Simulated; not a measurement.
**Single-point calculation, with input and output: Li**

System: Li (1 atom in the cell).
Method: DFT r2SCAN, scalar-relativistic, plane waves, PAW, no spin polarisation.

The structure derives from an entry of the Crystallography Open Database. It belongs to a series of runs on one base structure; here: strain +0.000 along x and y, +0.030 along z, atoms carried along. Figures and captions count atoms from 1; the log counts them from 0 in places.

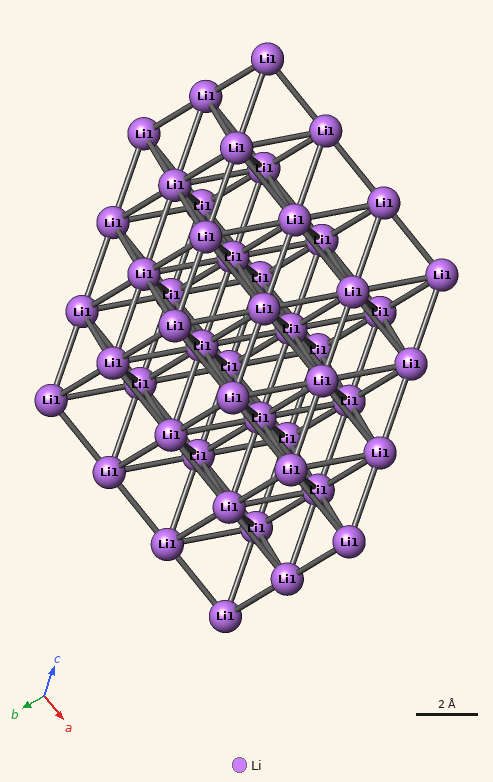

The structure (ball-and-stick view of the reduced cell, repeated 3 × 2 × 3, seen at an oblique angle; atoms are numbered from 1 in the order of the input). An atom can appear more than once, as a periodic image. Near neighbours in the periodic cell (some may lie outside the picture): Li has 12 Li at 3.11 to 3.16 Å.

## The input
```yaml
crystal:
  lattice:
    - [0.0, 2.202, 2.26806]
    - [2.202, 0.0, 2.26806]
    - [2.202, 2.202, 0.0]
  atoms:
    - { symbol: Li, position: [0.0, 0.0, 0.0] }
basis:
  ecutwfc: 500
kpoints:
  mp_grid: { grid: [18, 18, 18] }
hamiltonian:
  xc: r2scan
scf:
  occupations: { method: gaussian, width: 0.15 }
output:
  forces: true
  stress: true
  eigenvalues: true
  write_density: true
  write_potential: true
  elf: true
  volumetric_format: npy
```

Launched with:
```bash
dft run input.yaml --threads 1 --pin off --max-ram 2560MiB --backend cpu --events-out ev --progress --plain --runs-dir out
```

## The program's output
```
Engine: dft, x86_64-unknown-linux-gnu
Pseudopotentials: kind: paw
Pseudopotential: Li, paw, valence charge 3, recommended cutoff 500 eV (meta_gga), Li.paw
Functional definition: r2SCAN
  parameter k0 = 0.174
  parameter k1 = 0.065
  parameter a1 = 4.9479
  exchange = r2scan_x(k0 = k0, k1 = k1, a1 = a1)
  correlation = r2scan_c
Crystal: 1 atoms, lattice volume = 21.995 Å³
Basis set: ecut = 500 eV, 553 PW (Γ), exchange–correlation on 96×96×96 points (64 copies of the dense FFT grid, shifted against one another)
Bands: 6, of which v1, the nominal top of the filled ones, is band 2 counted from 1 (1 counted from 0)
Symmetry: 16 space group operations
Space group: I4/mmm (ITA 139), of the structure as read, at distance tolerance 2.8e-5 Å
k-points: 480 of 5832
Non-local potential: Li, projectors of the file, l = 0: 3, l = 1: 2, l = 2: 1
PAW form: soft (Blöchl's): semilocal exchange-correlation on the pseudo side does not see the compensation charge
PAW one-centre angular grid: Li, 302 points (default); XC on 327 of its mesh's 2665 points in the sphere
Initial density: superposition of atomic densities (neutral atoms: chi_scale 0, normalization atom), corrected by the library's trained network
Initial wavefunctions: pseudopotential atomic-orbital guess
Functional: x = r2scan, c = r2scan; τ floored in thin density (d = 2e-4 eV/Å³)
SCF iter   1: F=—  HF=-205.136425 eV  |F-HF|=—  |Δ(HF+E_count)|=         —  Δρ=2.20e-3  dr2=3.06e-4  dr2_τ=2.66e-4  ethr=1.77e-3  ⟨swp⟩=5.0  Hψ=23001  notcnv=0
preconditioner: auto → none  [metal: Δε(μ)=0.058 eV  Ē_g=10.832 eV  σ=0.150 eV  W_gap=0.21  n_scr=0 (ndim 8)  ℏωp=7.9 eV  f_vac=0.000  D(μ)=0.39/eV (n_scr^D=0)]
SCF iter   2: F=—  HF=-205.136453 eV  |F-HF|=—  |Δ(HF+E_count)|=   2.75e-5  Δρ=1.03e-3  dr2=7.66e-5  dr2_τ=7.07e-6  ethr=1.02e-5  ⟨swp⟩=2.0  Hψ=9440  notcnv=0  defer=160
SCF iter   3: F=—  HF=-205.136465 eV  |F-HF|=—  |Δ(HF+E_count)|=   1.19e-5  Δρ=5.44e-5  dr2=3.84e-7  dr2_τ=1.52e-7  ethr=2.55e-6  ⟨swp⟩=2.0  Hψ=3458  notcnv=0  defer=160
iter 4 did not close the SCF: its close was put off for the readings that it lacked (scf_convergence_deferred on its scf_iter line)
SCF iter   4: F=-205.136467 eV  HF=-205.136467 eV  |F-HF|=1.96e-8  |Δ(HF+E_count)|=   2.32e-6  Δρ=1.26e-5  dr2=9.86e-9  dr2_τ=1.74e-9  ethr=1.28e-8  ⟨swp⟩=2.0  Hψ=3468  notcnv=0  defer=160
iter 5 did not close the SCF: its close was put off for the readings that it lacked (scf_convergence_deferred on its scf_iter line)
SCF iter   5: F=-205.136467 eV  HF=-205.136467 eV  |F-HF|=3.79e-10  |Δ(HF+E_count)|=   1.64e-8  Δρ=1.61e-6  dr2=1.41e-10  dr2_τ=4.80e-11  ethr=3.29e-10  ⟨swp⟩=2.5  Hψ=3492  notcnv=0  defer=160
SCF iter   6: F=-205.136467 eV  HF=-205.136467 eV  |F-HF|=1.02e-12  |Δ(HF+E_count)|=  4.04e-10  Δρ=8.45e-8  dr2=4.61e-13  dr2_τ=2.70e-14  ethr=4.71e-12  ⟨swp⟩=3.6  Hψ=10602  notcnv=0
SCF 1 converged in 6 iterations: F = -205.136467 eV  dr2 = 4.61e-13
  greatest PAW one-centre occupation: 0.999 electrons in one spin orbital (limit 2), on the Li atom at site 0 (counted from 0), in its partial waves of l = 0
```

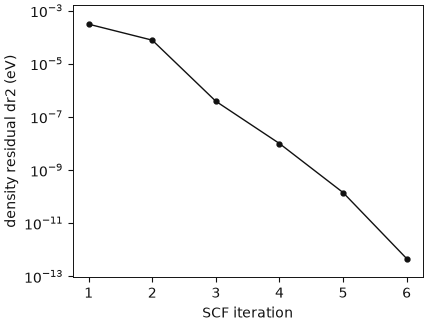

Convergence of the self-consistent field: density residual dr2 against the SCF iteration. The residual falls at every step.

```
SCF converged after 6 iterations
Free energy (F): -205.136467 eV
Harris-Foulkes:  -205.136467 eV  (|F-HF|=1.02e-12)
Internal energy: -205.132095 eV  (E = F + TS)
E sigma→0 (E₀):  -205.134281 eV
Entropy (-TS):   -0.004372 eV (-4.372 meV/atom)
Fermi energy:    0.826496 eV
--- Per-component energies (eV) ---
  E_band       = -95.471225
  E_kinetic    = 20.973361
  E_local      = -134.734490  (includes V_loc(G=0)·N_el)
  E_nonlocal   = -33.347193
  E_hartree    = 40.104126
  E_xc         = -9.517471
  E_vxc        = -13.564845  (∫ρ·V_xc dr)
  E_paw        = -21.813281  (= ΣΔE_a)
  E_vpaw       = -15.833955  (= ΣTr[D̂ρ^β])
  E_aug_tail   = -0.000099  (compensation charges beyond the density's cutoff)
  E_vtau       = 0.827735  (kinetic-family band-sum trace: ∫τ·v_τ [+ j·A + Jᵃ·Aᵃ] dr)
  E_ewald      = -66.797049
  E_smearing   = -0.004372  (= −TS)
  E_closure    = -0.000000  (closes the sum)
  Σ components = -205.136467   (vs F -205.136467, Δ=0.00e0)
--- Forces (eV/Å), atoms counted from 1 ---
  atom   1  Li     0.00000000     0.00000000     0.00000000
  max |Σ_I F_I| component: 9.63e-35 eV/Å
--- Stress (GPa, compression-positive) ---
       -0.530071       0.000000       0.000000
        0.000000      -0.530071       0.000000
        0.000000       0.000000      -0.679839
  P = ⅓ Tr σ = -0.5800 GPa (-5.800 kbar)
--- Band table (eV; the first three rows and the last of 480) ---
  k-point 0: bands = ["-47.4173", "-2.9904", "15.8623", "15.8623", "15.8943", "19.2134"]
  k-point 1: bands = ["-47.4169", "-2.9312", "15.1428", "15.7121", "15.7264", "18.7716"]
  k-point 2: bands = ["-47.4157", "-2.7535", "13.5207", "15.3231", "15.4155", "18.6650"]
  k-point 479: bands = ["-47.4001", "2.2052", "5.2586", "9.9400", "9.9400", "11.8429"]
```

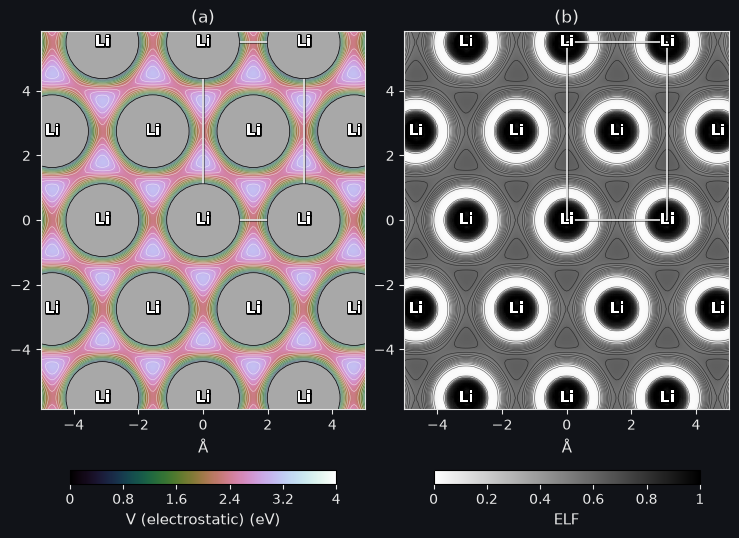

(a) electrostatic potential (local pseudopotential plus Hartree) felt by an electron; (b) electron localisation function on the (011) plane of the conventional cell. Grey discs, where drawn, cover atomic cores. Li–Li (3.11 Å): the ELF is about 0.55 at the midpoint, as expected for metallic bonding. Li–Li (3.16 Å): the ELF is about 0.55 at the midpoint, which marks nearly free electrons, as in a simple metal. The ELF has a maximum of about 0.65 in the space between the atoms. The strong features right at Li lie inside the PAW spheres (semicore, d or f shells) and say nothing about bonding. Outside the cores the potential energy rises away from the atoms and is highest about 1.8 Å from the nearest atoms; outside the discs it spans about 2 eV, and its zero is arbitrary. Core electrons are frozen (PAW), so the fields are smoothed inside the atomic spheres.

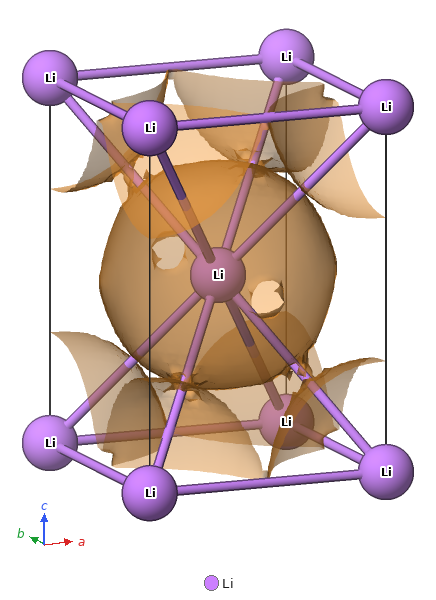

Isosurface of the ELF at 0.55 (orange), seen slightly off an axis. Only the valence region is drawn (cores and ρ < 0.01 e/Å³ removed). Sticks mark near contacts. The outline is the cell set on symmetry axes. Profiles from the grid: Li–Li (3.11 Å): the ELF is about 0.55 at the midpoint, which marks metallic bonding.

## Results in brief

| quantity | value |
| --- | --- |
| outcome | converged |
| space group (tolerance 0.01 Å) | I4/mmm (139) |
| electrons treated | 3 |
| free energy | −205.1365 eV |
| Fermi energy | 0.826 eV |
| gap on the k-point mesh | none (metallic) |
| pressure | −0.58 GPa |
| largest force (length of the vector) | under 0.001 eV/Å |
| hardware | 1 thread of Oxide Virtual Turin-like (Zen 5), 32 GiB of memory available, shared host |
| wall time | 5 s |
| peak memory | 0.43 GiB |
